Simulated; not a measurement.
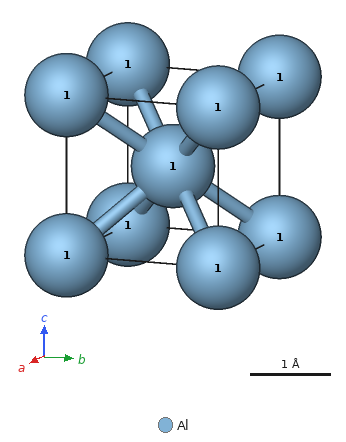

The structure (ball-and-stick view of the cell 2 times as large as that of the calculation, set on its symmetry axes, seen slightly off an axis; atoms are numbered from 1 in the order of the input).

Single-point calculation, with input and output: Al

Al (Im-3m, 1 atom in the cell), computed with DFT, PBEsol, plane waves, PAW, no spin polarisation.

The structure derives from a Materials Project entry. Some settings of this run were made unusual or wrong on purpose. Figures and captions count atoms from 1; the log counts them from 0 in places.

The input:
```yaml
crystal:
  lattice:
    - [-1.03454672, 1.03454672, 1.03454672]
    - [1.03454672, -1.03454672, 1.03454672]
    - [1.03454672, 1.03454672, -1.03454672]
  atoms:
    - { symbol: Al, position: [0.0, 0.0, 0.0] }
basis:
  ecutwfc: 420
kpoints:
  mp_grid: { grid: [26, 26, 26] }
hamiltonian:
  xc: pbesol
scf:
  occupations: { method: gaussian, width: 0.15 }
  max_iter: 80
output:
  forces: true
  eigenvalues: true
  stress: true
```

Run on 2 threads of Arm Neoverse V2, 128 GiB of memory available, shared host.

Launch command:
```bash
dft run input.yaml --threads 2 --pin off --max-ram 5120MiB --backend cpu --events-out ev --progress --plain --runs-dir out
```

Output:
```
Engine: dft, aarch64-unknown-linux-gnu
Pseudopotentials: kind: paw
Pseudopotential: Al, paw, valence charge 3, recommended cutoff 420 eV (normal), Al.paw
Functional definition: PBEsol
  exchange = pbesol_x
  correlation = pbesol_c
Crystal: 1 atoms, lattice volume = 4.429 Å³
Basis set: ecut = 420 eV, 79 PW (Γ), exchange–correlation on 24×24×24 points (8 copies of the dense FFT grid, shifted against one another)
Bands: 6, of which v1, the nominal top of the filled ones, is band 2 counted from 1 (1 counted from 0)
Symmetry: 48 space group operations
Space group: Im-3m (ITA 229), of the structure as read, at distance tolerance 1.6e-5 Å
k-points: 511 of 17576
Non-local potential: Al, projectors of the file, l = 0: 2, l = 1: 2, l = 2: 1
PAW form: soft (Blöchl's): semilocal exchange-correlation on the pseudo side does not see the compensation charge
PAW frozen core: Al, regenerated for the run's functional, and the local potential with it (the file was generated under x = pbe(κ = 0.804, μ = 0.2195149727645171), c = pbe(β = 0.06672455060314922))
PAW one-centre angular grid: Al, 110 points (default); XC on 64 Gauss nodes
Initial density: superposition of atomic densities (neutral atoms: chi_scale 0, normalization atom), corrected by the library's trained network
Initial wavefunctions: pseudopotential atomic-orbital guess
Functional: x = pbesol(κ = 0.804, μ = 0.12345679012345678), c = pbesol(β = 0.046)
SCF iter   1: F=—  HF=-507.523986 eV  |F-HF|=—  |Δ(HF+E_count)|=         —  Δρ=3.18e-2  dr2=5.96e-3  ethr=1.77e-3  ⟨swp⟩=6.2  Hψ=28930  notcnv=0  defer=1
preconditioner: auto → none  [metal: Δε(μ)=0.062 eV  Ē_g=29.579 eV  σ=0.150 eV  W_gap=0.23  n_scr=0 (ndim 8)  ℏωp=30.6 eV  f_vac=0.008  D(μ)=0.18/eV (n_scr^D=0)]
SCF iter   2: F=—  HF=-507.549420 eV  |F-HF|=—  |Δ(HF+E_count)|=   2.54e-2  Δρ=1.58e-2  dr2=1.47e-3  ethr=1.99e-4  ⟨swp⟩=2.6  Hψ=9394  notcnv=0  defer=178
SCF iter   3: F=—  HF=-507.557410 eV  |F-HF|=—  |Δ(HF+E_count)|=   7.99e-3  Δρ=1.67e-4  dr2=4.19e-7  ethr=4.90e-5  ⟨swp⟩=2.9  Hψ=6125  notcnv=0  defer=179
SCF iter   4: F=—  HF=-507.557392 eV  |F-HF|=—  |Δ(HF+E_count)|=   1.78e-5  Δρ=2.95e-5  dr2=1.14e-8  ethr=1.40e-8  ⟨swp⟩=3.4  Hψ=5184  notcnv=0  defer=179
iter 5 did not close the SCF: its close was put off for the readings that it lacked (scf_convergence_deferred on its scf_iter line)
SCF iter   5: F=-507.557392 eV  HF=-507.557392 eV  |F-HF|=4.69e-10  |Δ(HF+E_count)|=   1.08e-7  Δρ=4.02e-6  dr2=2.77e-10  ethr=3.80e-10  ⟨swp⟩=3.2  Hψ=4831  notcnv=0  defer=179
SCF iter   6: F=-507.557392 eV  HF=-507.557392 eV  |F-HF|=4.43e-12  |Δ(HF+E_count)|=  1.45e-10  Δρ=3.84e-7  dr2=2.41e-12  ethr=9.23e-12  ⟨swp⟩=6.7  Hψ=21388  notcnv=0
SCF 1 converged in 6 iterations: F = -507.557392 eV  dr2 = 2.41e-12
  greatest PAW one-centre occupation: 0.837 electrons in one spin orbital (limit 2), on the Al atom at site 0 (counted from 0), in its partial waves of l = 0
SCF converged after 6 iterations
Free energy (F): -507.557392 eV
Harris-Foulkes:  -507.557392 eV  (|F-HF|=4.43e-12)
Internal energy: -507.555315 eV  (E = F + TS)
E sigma→0 (E₀):  -507.556354 eV
Entropy (-TS):   -0.002077 eV (-2.077 meV/atom)
Fermi energy:    30.494628 eV
--- Per-component energies (eV) ---
  E_band       = 68.572127
  E_kinetic    = 59.903326
  E_local      = 33.183778  (includes V_loc(G=0)·N_el)
  E_nonlocal   = 24.103801
  E_hartree    = 1.381233
  E_xc         = -50.899367
  E_vxc        = -42.824619  (∫ρ·V_xc dr)
  E_paw        = -461.276276  (= ΣΔE_a)
  E_vpaw       = -8.556615  (= ΣTr[D̂ρ^β])
  E_aug_tail   = -0.000011  (compensation charges beyond the density's cutoff)
  E_ewald      = -113.970939
  E_core_change = 0.019139  (= ΣΔE_core)
  E_smearing   = -0.002077  (= −TS)
  E_closure    = -0.000000  (closes the sum)
  Σ components = -507.557392   (vs F -507.557392, Δ=0.00e0)
--- Forces (eV/Å), atoms counted from 1 ---
  atom   1  Al     0.00000000    -0.00000000     0.00000000
  max |Σ_I F_I| component: 1.54e-33 eV/Å
--- Stress (GPa, compression-positive) ---
     1327.789486      -0.000000       0.000000
        0.000000    1327.789486      -0.000000
        0.000000      -0.000000    1327.789486
  P = ⅓ Tr σ = 1327.7895 GPa (13277.895 kbar)
--- Band table (eV; the first three rows and the last of 511) ---
  k-point 0: bands = ["9.6172", "55.2734", "55.2734", "55.2734", "61.7257", "61.7257"]
  k-point 1: bands = ["9.7210", "54.6703", "54.7811", "55.3398", "60.5420", "61.2554"]
  k-point 2: bands = ["10.0305", "52.6842", "53.5612", "55.5380", "59.4464", "60.2455"]
  k-point 510: bands = ["29.4484", "29.4484", "40.5741", "40.5741", "40.5741", "67.8094"]
```

Outcome:

| quantity | value |
| --- | --- |
| outcome | converged |
| space group (tolerance 0.01 Å) | Im-3m (229) |
| electrons treated | 3 |
| free energy | −507.5574 eV |
| Fermi energy | 30.495 eV |
| gap on the k-point mesh | none (metallic) |
| pressure | 1327.79 GPa |
| largest force (length of the vector) | under 0.001 eV/Å |
| wall time | 1 s (CPU time 1.8 s) |
| peak memory | 0.25 GiB |

This input holds a deliberate fault: a lattice far too small (`crystal.lattice`). The atoms are squeezed together and the pressure is enormous. The program still converged, but the numbers can't be taken as results for the intended system.
